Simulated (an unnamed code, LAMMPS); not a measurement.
# Squeezing and shearing amorphous TiO2 (84 atoms)

How stiff is amorphous TiO2 (84 atoms), and how do its levels respond to strain?

Main program and level: unnamed code; Kohn-Sham DFT, PBE, PAW (set soft_1), plane waves.

### 1. The structure

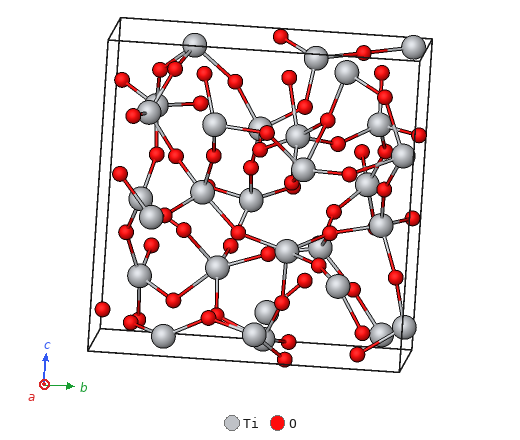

Start, viewed slightly off an axis; titanium light grey, oxygen red. Bonds to atoms that aren't drawn are left out. Some periodic images of atoms are drawn too.

The cell holds 84 atoms: 28 Ti and 56 O. Cell: a = 10.489 Å, b = 10.489 Å, c = 10.489 Å, α = 90.0°, β = 90.0°, γ = 90.0°. 84 atoms (28 Ti, 56 O) placed at random at 3.55 g/cm³, melted at 5000 K for 10 ps at fixed volume with the Morse and Coulomb pair potential with partial charges (Pedone, Malavasi, Menziani, Cormack and Segre, J. Phys. Chem. B 110, 11780 (2006)). Quenched from 5000 K to 300 K at 10 K/ps and fixed volume, held 10 ps at zero pressure.

Limits known from the start: The quench rate of 10 K/ps is many orders above laboratory rates, so the cell is likely richer in defects and strain than a real sample. The network of bonds at the start is that of the classical potential that made the cell, and needn't be the one that DFT or experiment would give. Only the Γ point is sampled.

### 2. Single point at the start

A single point comes first, to see the forces before anything moves.

input.yaml reads:

```yaml
crystal:
  lattice:
    - [10.48863, 0.0, 0.0]
    - [0.0, 10.48863, 0.0]
    - [0.0, 0.0, 10.48863]
  atoms:
    - { symbol: Ti, position: [0.16893, 0.12061, 0.19036] }
    - { symbol: Ti, position: [0.96568, 0.1739, 0.43979] }
    - { symbol: Ti, position: [0.88804, 0.96314, 0.68497] }
    - { symbol: Ti, position: [0.5348, 0.54088, 0.04175] }
    - { symbol: Ti, position: [0.69272, 0.32262, 0.51052] }
    - { symbol: Ti, position: [0.80859, 0.76267, 0.93415] }
    - { symbol: Ti, position: [0.3702, 0.37464, 0.24815] }
    - { symbol: Ti, position: [0.93987, 0.35586, 0.74778] }
    - { symbol: Ti, position: [0.18962, 0.13913, 0.74043] }
    - { symbol: Ti, position: [0.40434, 0.25693, 0.95794] }
    - { symbol: Ti, position: [0.15473, 0.82859, 0.53044] }
    - { symbol: Ti, position: [0.41091, 0.864, 0.74424] }
    - { symbol: Ti, position: [0.99876, 0.52873, 0.08819] }
    - { symbol: Ti, position: [0.24015, 0.64176, 0.93071] }
    - { symbol: Ti, position: [0.61619, 0.13237, 0.74875] }
    - { symbol: Ti, position: [0.13556, 0.4602, 0.45514] }
    - { symbol: Ti, position: [0.9717, 0.7852, 0.25958] }
    - { symbol: Ti, position: [0.05396, 0.94366, 0.97295] }
    - { symbol: Ti, position: [0.91328, 0.6481, 0.62084] }
    - { symbol: Ti, position: [0.89901, 0.23521, 0.05624] }
    - { symbol: Ti, position: [0.38253, 0.11586, 0.45296] }
    - { symbol: Ti, position: [0.66352, 0.99474, 0.12022] }
    - { symbol: Ti, position: [0.36943, 0.91328, 0.06893] }
    - { symbol: Ti, position: [0.6357, 0.61351, 0.70543] }
    - { symbol: Ti, position: [0.39632, 0.69996, 0.3366] }
    - { symbol: Ti, position: [0.36189, 0.48281, 0.70116] }
    - { symbol: Ti, position: [0.68895, 0.60458, 0.33954] }
    - { symbol: Ti, position: [0.6442, 0.89854, 0.43962] }
    - { symbol: O, position: [0.09299, 0.27666, 0.74961] }
    - { symbol: O, position: [0.69163, 0.44527, 0.38852] }
    - { symbol: O, position: [0.26443, 0.88332, 0.64917] }
    - { symbol: O, position: [0.68678, 0.95753, 0.2791] }
    - { symbol: O, position: [0.28035, 0.15388, 0.59086] }
    - { symbol: O, position: [0.77956, 0.08865, 0.74594] }
    - { symbol: O, position: [0.88308, 0.31085, 0.90429] }
    - { symbol: O, position: [0.29871, 0.61815, 0.77672] }
    - { symbol: O, position: [0.38301, 0.8131, 0.20823] }
    - { symbol: O, position: [0.49512, 0.02095, 0.099] }
    - { symbol: O, position: [0.26298, 0.0718, 0.33374] }
    - { symbol: O, position: [0.76773, 0.12354, 0.08318] }
    - { symbol: O, position: [0.20653, 0.4067, 0.30892] }
    - { symbol: O, position: [0.08859, 0.02074, 0.80746] }
    - { symbol: O, position: [0.02114, 0.14716, 0.2792] }
    - { symbol: O, position: [0.30649, 0.14761, 0.86426] }
    - { symbol: O, position: [0.97977, 0.52625, 0.73579] }
    - { symbol: O, position: [0.27554, 0.73189, 0.44551] }
    - { symbol: O, position: [0.99879, 0.79909, 0.6225] }
    - { symbol: O, position: [0.39894, 0.86015, 0.90999] }
    - { symbol: O, position: [0.21645, 0.98661, 0.0837] }
    - { symbol: O, position: [0.38211, 0.61826, 0.02694] }
    - { symbol: O, position: [0.03114, 0.12104, 0.03886] }
    - { symbol: O, position: [0.15, 0.78931, 0.95107] }
    - { symbol: O, position: [0.76144, 0.90504, 0.56402] }
    - { symbol: O, position: [0.48262, 0.38568, 0.10425] }
    - { symbol: O, position: [0.82576, 0.71403, 0.31153] }
    - { symbol: O, position: [0.94603, 0.37716, 0.12835] }
    - { symbol: O, position: [0.49127, 0.99186, 0.45785] }
    - { symbol: O, position: [0.05517, 0.85903, 0.38728] }
    - { symbol: O, position: [0.98274, 0.06549, 0.57285] }
    - { symbol: O, position: [0.59407, 0.22681, 0.61252] }
    - { symbol: O, position: [0.90179, 0.89264, 0.86997] }
    - { symbol: O, position: [0.51484, 0.99581, 0.72681] }
    - { symbol: O, position: [0.26874, 0.45742, 0.56815] }
    - { symbol: O, position: [0.55429, 0.20421, 0.88881] }
    - { symbol: O, position: [0.56883, 0.73384, 0.39806] }
    - { symbol: O, position: [0.02507, 0.5874, 0.49816] }
    - { symbol: O, position: [0.60799, 0.5726, 0.88981] }
    - { symbol: O, position: [0.41231, 0.53539, 0.3062] }
    - { symbol: O, position: [0.95958, 0.87254, 0.11438] }
    - { symbol: O, position: [0.81098, 0.35512, 0.63888] }
    - { symbol: O, position: [0.28206, 0.23788, 0.12732] }
    - { symbol: O, position: [0.52872, 0.49168, 0.64677] }
    - { symbol: O, position: [0.51512, 0.73898, 0.68125] }
    - { symbol: O, position: [0.37199, 0.39277, 0.84768] }
    - { symbol: O, position: [0.69257, 0.85146, 0.02502] }
    - { symbol: O, position: [0.0475, 0.64519, 0.20198] }
    - { symbol: O, position: [0.13414, 0.52022, 0.98409] }
    - { symbol: O, position: [0.79767, 0.2105, 0.43603] }
    - { symbol: O, position: [0.88382, 0.62721, 0.00712] }
    - { symbol: O, position: [0.63484, 0.59786, 0.1693] }
    - { symbol: O, position: [0.76171, 0.60825, 0.56553] }
    - { symbol: O, position: [0.43403, 0.26174, 0.36613] }
    - { symbol: O, position: [0.77473, 0.71039, 0.77393] }
    - { symbol: O, position: [0.03934, 0.31513, 0.48116] }
kpoints:
  mp_grid: { grid: [1, 1, 1] }
hamiltonian:
  xc: pbe
  pseudopotentials: { kind: paw, paw: { folder: soft_1 } }
scf:
  occupations: { method: fixed }
output:
  forces: true
```

The run is started by

```console
dft run input.yaml --threads 4 --pin off --max-ram 8192MiB --backend cpu --events-out ev --progress --plain --runs-dir out
```

Numbers of over 12 decimals in the logs are rounded to 6 here.

Log:

```text
[...]
Pseudopotentials: kind: paw
Pseudopotential: Ti, paw, valence charge 12, recommended cutoff 420 eV (normal), soft_1/Ti.paw
Pseudopotential: O, paw, valence charge 6, recommended cutoff 420 eV (normal), soft_1/O.paw
[... 5 lines on functional and potentials left out ...]
Crystal: 84 atoms, lattice volume = 1153.868 Å³
Basis set: ecut = 420 eV, 22647 PW (Γ), exchange–correlation on 144×144×144 points (8 copies of the dense FFT grid, shifted against one another)
Bands: 420, of which v1, the nominal top of the filled ones, is band 336 counted from 1 (335 counted from 0)
Symmetry: 1 space group operations
Space group: P1 (ITA 1), of the structure as read, at distance tolerance 1.0e-4 Å
k-points: 1
[... 5 lines on functional and potentials left out ...]
Initial density: superposition of atomic densities (chi_scale 0.1, normalization cell, long waves kept (reshape's long-wave potential 0.09 eV rms))
Initial wavefunctions: pseudopotential atomic-orbital guess
[...]
SCF iter   1: F=—  HF=-101884.294345 eV  |F-HF|=—  |Δ(HF+E_count)|=         —  Δρ=6.38e-2  dr2=5.82e1  ethr=3.10e-3  ⟨swp⟩=3.0  Hψ=1144  notcnv=0  defer=74
preconditioner: auto → Resta (q_TF=auto, 2.493 Å⁻¹)  ε∞=6.5  [insulator: Δε(μ)=2.824 eV  Ē_g=9.852 eV  n_scr=304 (ndim 8)  ℏωp=23.1 eV  f_vac=0.030  ε∞_Penn≈6.5]
[...]
SCF iter  16: F=—  HF=-101870.039175 eV  |F-HF|=—  |Δ(HF+E_count)|=   1.34e-7  Δρ=4.78e-6  dr2=3.60e-7  ethr=2.02e-10  ⟨swp⟩=2.0  Hψ=546  notcnv=0  defer=79
SCF iter  17: F=-101870.039176 eV  HF=-101870.039176 eV  |F-HF|=1.27e-8  |Δ(HF+E_count)|=   5.56e-8  Δρ=2.27e-6  dr2=9.08e-8  ethr=1.49e-11  ⟨swp⟩=2.0  Hψ=1270  notcnv=0
SCF 1 converged in 17 iterations: F = -101870.039176 eV  dr2 = 9.08e-8
[...]
SCF converged after 17 iterations
Free energy (F): -101870.039176 eV
Harris-Foulkes:  -101870.039176 eV  (|F-HF|=1.27e-8)
Internal energy: -101870.039176 eV  (E = F + TS)
E sigma→0 (E₀):  -101870.039176 eV
Fermi energy:    4.939341 eV
--- Per-component energies (eV) ---
[...]
Σ components = -101870.039176   (vs F -101870.039176, Δ=0.00e0)
--- Forces (eV/Å), atoms counted from 1 ---
  atom   1  Ti     0.67931928     0.55626065     0.07488158
  atom   2  Ti    -0.66330723    -0.59826989    -0.95532054
  atom   3  Ti     0.30742999     0.62411628    -0.04092653
  atom   4  Ti     0.22402876     0.95503208    -1.06337150
[...]
atom  84  O      0.85274922     1.97744062     0.86074977
  max |Σ_I F_I| component: 9.12e-5 eV/Å
```

The job ended after 22 s (4 threads of Arm Neoverse V1, shared host; peak memory 1.5 GiB; 85 s of CPU time).

The r.m.s. force at the start is 1.0 eV/Å.

### 3. Cell and atoms relaxed

Cell and atoms are freed together, to release stress as well as forces.

input.yaml reads:

```yaml
crystal:
  lattice:
    - [10.48863, 0.0, 0.0]
    - [0.0, 10.48863, 0.0]
    - [0.0, 0.0, 10.48863]
  atoms:
    [... the 84 atom lines of step 2 ...]
kpoints:
  mp_grid: { grid: [1, 1, 1] }
hamiltonian:
  xc: pbe
  pseudopotentials: { kind: paw, paw: { folder: soft_1 } }
scf:
  occupations: { method: fixed }
output:
  forces: true
relax:
  f_tol: 0.05
  max_steps: 150
  cell: {}
```

Log:

```text
[...]
Crystal: 84 atoms, lattice volume = 1153.868 Å³
Basis set: ecut = 420 eV, 22647 PW (Γ), exchange–correlation on 144×144×144 points (8 copies of the dense FFT grid, shifted against one another)
Bands: 420, of which v1, the nominal top of the filled ones, is band 336 counted from 1 (335 counted from 0)
Symmetry: 1 space group operations
[...]
k-points: 1
[...]
SCF iter   1: F=—  HF=-101884.294345 eV  |F-HF|=—  |Δ(HF+E_count)|=         —  Δρ=6.38e-2  dr2=5.82e1  ethr=3.10e-3  ⟨swp⟩=3.0  Hψ=1144  notcnv=0  defer=74
[...]
SCF iter  16: F=—  HF=-101870.039175 eV  |F-HF|=—  |Δ(HF+E_count)|=   1.34e-7  Δρ=4.78e-6  dr2=3.60e-7  ethr=2.02e-10  ⟨swp⟩=2.0  Hψ=546  notcnv=0  defer=79
SCF iter  17: F=-101870.039176 eV  HF=-101870.039176 eV  |F-HF|=1.28e-8  |Δ(HF+E_count)|=   5.56e-8  Δρ=2.27e-6  dr2=9.07e-8  ethr=1.49e-11  ⟨swp⟩=2.0  Hψ=1270  notcnv=0
SCF 1 converged in 17 iterations: F = -101870.039176 eV  dr2 = 9.07e-8
[...]
relax step   1: F+E_penalty+E_count = -101870.03917552 eV  Δ(F+E_penalty+E_count) = +0.000e0 eV  max|allowed force component| = 3.383e0 eV/Å  Δτ_max = 0.0000 Å  P = +6.518 GPa  Ω = 1153.868 Å³  (17 SCF iters, dr2 threshold 1.00e-7 eV, accepted)
[... from here on, the SCF cycles and remarks between the steps are left out ...]
relax step   2: F+E_penalty+E_count = -101873.99730382 eV  Δ(F+E_penalty+E_count) = -3.958e0 eV  max|allowed force component| = 1.524e0 eV/Å  Δτ_max = 0.1765 Å  P = +1.634 GPa  Ω = 1171.424 Å³  energy of the carried Pulay correction = -3.485e-2 eV  (10 SCF iters, dr2 threshold 8.40e-6 eV, accepted)
relax step   3: F+E_penalty+E_count = -101875.27653205 eV  Δ(F+E_penalty+E_count) = -1.279e0 eV  max|allowed force component| = 7.030e-1 eV/Å  Δτ_max = 0.2000 Å  P = +0.621 GPa  Ω = 1166.675 Å³  energy of the carried Pulay correction = -2.548e-2 eV  (9 SCF iters, dr2 threshold 8.40e-6 eV, accepted)
relax step   4: F+E_penalty+E_count = -101875.83495330 eV  Δ(F+E_penalty+E_count) = -5.584e-1 eV  max|allowed force component| = 4.391e-1 eV/Å  Δτ_max = 0.2000 Å  P = +0.251 GPa  Ω = 1160.209 Å³  energy of the carried Pulay correction = -1.265e-2 eV  (9 SCF iters, dr2 threshold 8.40e-6 eV, accepted)
relax step   5: F+E_penalty+E_count = -101876.07640345 eV  Δ(F+E_penalty+E_count) = -2.415e-1 eV  max|allowed force component| = 8.175e-1 eV/Å  Δτ_max = 0.1949 Å  P = -0.076 GPa  Ω = 1156.688 Å³  energy of the carried Pulay correction = -5.632e-3 eV  (9 SCF iters, dr2 threshold 8.40e-6 eV, accepted)
relax step   6: F+E_penalty+E_count = -101876.28994455 eV  Δ(F+E_penalty+E_count) = -2.135e-1 eV  max|allowed force component| = 1.982e-1 eV/Å  Δτ_max = 0.2000 Å  P = -0.021 GPa  Ω = 1154.874 Å³  energy of the carried Pulay correction = -2.012e-3 eV  (9 SCF iters, dr2 threshold 8.40e-6 eV, accepted)
relax step   7: F+E_penalty+E_count = -101876.38822918 eV  Δ(F+E_penalty+E_count) = -9.828e-2 eV  max|allowed force component| = 1.505e-1 eV/Å  Δτ_max = 0.2000 Å  P = -0.023 GPa  Ω = 1154.650 Å³  energy of the carried Pulay correction = -1.563e-3 eV  (10 SCF iters, dr2 threshold 2.46e-6 eV, accepted)
relax step   8: F+E_penalty+E_count = -101876.44623141 eV  Δ(F+E_penalty+E_count) = -5.800e-2 eV  max|allowed force component| = 1.155e-1 eV/Å  Δτ_max = 0.2000 Å  P = -0.041 GPa  Ω = 1154.707 Å³  energy of the carried Pulay correction = -1.678e-3 eV  (10 SCF iters, dr2 threshold 1.42e-6 eV, accepted)
relax step   9: F+E_penalty+E_count = -101876.44937228 eV  Δ(F+E_penalty+E_count) = -3.141e-3 eV  max|allowed force component| = 2.334e-1 eV/Å  Δτ_max = 0.2000 Å  P = -0.056 GPa  Ω = 1149.935 Å³  energy of the carried Pulay correction = +7.881e-3 eV  (11 SCF iters, dr2 threshold 8.34e-7 eV, rejected (line search))
relax step  10: F+E_penalty+E_count = -101876.46906324 eV  Δ(F+E_penalty+E_count) = -2.283e-2 eV  max|allowed force component| = 1.610e-1 eV/Å  Δτ_max = 0.0976 Å  P = +0.121 GPa  Ω = 1150.578 Å³  energy of the carried Pulay correction = +6.592e-3 eV  (15 SCF iters, accepted)
relax step  11: F+E_penalty+E_count = -101876.47596107 eV  Δ(F+E_penalty+E_count) = -6.898e-3 eV  max|allowed force component| = 1.997e-1 eV/Å  Δτ_max = 0.1000 Å  P = -0.065 GPa  Ω = 1149.290 Å³  energy of the carried Pulay correction = +9.177e-3 eV  (9 SCF iters, dr2 threshold 1.62e-6 eV, accepted)
relax step  12: F+E_penalty+E_count = -101876.52257100 eV  Δ(F+E_penalty+E_count) = -4.661e-2 eV  max|allowed force component| = 1.793e-1 eV/Å  Δτ_max = 0.1500 Å  P = -0.100 GPa  Ω = 1143.348 Å³  energy of the carried Pulay correction = +2.114e-2 eV  (10 SCF iters, dr2 threshold 2.49e-6 eV, accepted)
relax step  13: F+E_penalty+E_count = -101876.53998430 eV  Δ(F+E_penalty+E_count) = -1.741e-2 eV  max|allowed force component| = 3.284e-1 eV/Å  Δτ_max = 0.1087 Å  P = +0.142 GPa  Ω = 1138.109 Å³  energy of the carried Pulay correction = +3.174e-2 eV  (10 SCF iters, dr2 threshold 2.01e-6 eV, accepted)
relax step  14: F+E_penalty+E_count = -101876.59364645 eV  Δ(F+E_penalty+E_count) = -5.366e-2 eV  max|allowed force component| = 4.180e-1 eV/Å  Δτ_max = 0.2000 Å  P = -0.010 GPa  Ω = 1142.690 Å³  energy of the carried Pulay correction = +2.247e-2 eV  (10 SCF iters, dr2 threshold 6.74e-6 eV, accepted)
relax step  15: F+E_penalty+E_count = -101876.66384388 eV  Δ(F+E_penalty+E_count) = -7.020e-2 eV  max|allowed force component| = 2.537e-1 eV/Å  Δτ_max = 0.0927 Å  P = +0.102 GPa  Ω = 1138.156 Å³  energy of the carried Pulay correction = +3.164e-2 eV  (9 SCF iters, dr2 threshold 8.40e-6 eV, accepted)
relax step  16: F+E_penalty+E_count = -101876.67647350 eV  Δ(F+E_penalty+E_count) = -1.263e-2 eV  max|allowed force component| = 1.524e-1 eV/Å  Δτ_max = 0.0814 Å  P = -0.023 GPa  Ω = 1140.274 Å³  energy of the carried Pulay correction = +2.735e-2 eV  (9 SCF iters, dr2 threshold 4.02e-6 eV, accepted)
relax step  17: F+E_penalty+E_count = -101876.68054949 eV  Δ(F+E_penalty+E_count) = -4.076e-3 eV  max|allowed force component| = 1.293e-1 eV/Å  Δτ_max = 0.1100 Å  P = +0.057 GPa  Ω = 1137.584 Å³  energy of the carried Pulay correction = +3.281e-2 eV  (9 SCF iters, dr2 threshold 1.45e-6 eV, rejected (line search))
relax step  18: F+E_penalty+E_count = -101876.69251295 eV  Δ(F+E_penalty+E_count) = -1.604e-2 eV  max|allowed force component| = 9.506e-2 eV/Å  Δτ_max = 0.0550 Å  P = +0.003 GPa  Ω = 1138.570 Å³  energy of the carried Pulay correction = +3.081e-2 eV  (14 SCF iters, accepted)
relax step  19: F+E_penalty+E_count = -101876.69501118 eV  Δ(F+E_penalty+E_count) = -2.498e-3 eV  max|allowed force component| = 2.263e-2 eV/Å  Δτ_max = 0.0193 Å  P = -0.002 GPa  Ω = 1139.032 Å³  energy of the carried Pulay correction = +2.987e-2 eV  (8 SCF iters, dr2 threshold 5.65e-7 eV, accepted)
relax step  20: F+E_penalty+E_count = -101876.76327890 eV  Δ(F+E_penalty+E_count) = -6.827e-2 eV  max|allowed force component| = 2.127e-2 eV/Å  Δτ_max = 0.0000 Å  P = +0.100 GPa  Ω = 1139.032 Å³  stress off target by 4.11e-1 GPa  SCF on the basis re-selected at this cell (its energy is not comparable with the rows above)  (9 SCF iters)
relax step  21: F+E_penalty+E_count = -101876.76870981 eV  Δ(F+E_penalty+E_count) = -5.431e-3 eV  max|allowed force component| = 3.404e-2 eV/Å  Δτ_max = 0.0365 Å  P = +0.063 GPa  Ω = 1141.303 Å³  energy of the carried Pulay correction = -4.636e-3 eV  (9 SCF iters, dr2 threshold 4.23e-7 eV, accepted)
relax step  22: F+E_penalty+E_count = -101876.76703092 eV  Δ(F+E_penalty+E_count) = +1.679e-3 eV  max|allowed force component| = 5.308e-2 eV/Å  Δτ_max = 0.0090 Å  P = -0.104 GPa  Ω = 1143.002 Å³  energy of the carried Pulay correction = -8.116e-3 eV  (9 SCF iters, dr2 threshold 9.20e-8 eV, accepted)
relax step  23: F+E_penalty+E_count = -101876.77025170 eV  Δ(F+E_penalty+E_count) = -3.221e-3 eV  max|allowed force component| = 3.191e-2 eV/Å  Δτ_max = 0.0101 Å  P = -0.006 GPa  Ω = 1142.133 Å³  energy of the carried Pulay correction = -6.257e-3 eV  (9 SCF iters, dr2 threshold 1.76e-7 eV, accepted)
relax step  24: F+E_penalty+E_count = -101876.77776461 eV  Δ(F+E_penalty+E_count) = -7.513e-3 eV  max|allowed force component| = 3.193e-2 eV/Å  Δτ_max = 0.0000 Å  P = +0.006 GPa  Ω = 1142.133 Å³  stress off target by 3.38e-2 GPa  SCF on the basis re-selected at this cell (its energy is not comparable with the rows above)  (7 SCF iters)
[...]
SCF converged after 7 iterations
Free energy (F): -101876.777765 eV
[...]
Internal energy: -101876.777765 eV  (E = F + TS)
E sigma→0 (E₀):  -101876.777765 eV
Fermi energy:    4.944272 eV
[...]
Σ components = -101876.777765   (vs F -101876.777765, Δ=0.00e0)
--- Forces (eV/Å), atoms counted from 1 ---
  atom   1  Ti     0.01769105    -0.00668936    -0.00352024
  atom   2  Ti     0.00050748     0.00221709    -0.00287371
  atom   3  Ti    -0.01046180     0.00229833     0.00983258
  atom   4  Ti    -0.00857972     0.00286758    -0.00358182
[...]
atom  84  O     -0.00067567    -0.00523291    -0.00149568
  max |Σ_I F_I| component: 6.85e-6 eV/Å
--- Stress (GPa, compression-positive) ---
       -0.009661      -0.002993      -0.005834
       -0.002993       0.031663       0.007777
       -0.005834       0.007777      -0.002512
  P = ⅓ Tr σ = 0.0065 GPa (0.065 kbar)
--- Relaxed structure (22 steps of the walk, 20 accepted, 2 SCFs on fresh bases) ---
  F+E_penalty+E_count = -101876.77776461 eV   max|allowed force component| = 3.193e-2 eV/Å   (the final SCF, on the basis selected at the relaxed cell)
  cell:  # Å, volume = 1142.1329 Å³
    - [10.298545, -0.085055, -0.330032]
    - [-0.085055, 11.038789, 0.261383]
    - [-0.330032, 0.261383, 10.063882]
  atoms:
    - { symbol: Ti, position: [0.190991, 0.131426, 0.171460] }
    - { symbol: Ti, position: [0.952987, 0.190617, 0.413730] }
    - { symbol: Ti, position: [0.905287, 0.982384, 0.682657] }
    - { symbol: Ti, position: [0.530365, 0.564902, 0.048513] }
[...]
- { symbol: O, position: [0.00228524, 0.345937, 0.451924] }
```

Elapsed: 6.1 min, on 4 threads; peak memory 1.5 GiB; 23 min of CPU time.

The relaxation converged after 22 steps, with a largest force component of 0.032 eV/Å.

(Continued in part 2 of 4.)

[Logs are printed without paths, hosts, clocks, repeated set-up lines and the standing remarks that a program may print on its own settings, such as how far it seeks lower states.]

[Hosts, paths, dates, database ids (printed as entryN), source tags and the programs' standing remarks are cut or masked in the printed files.]
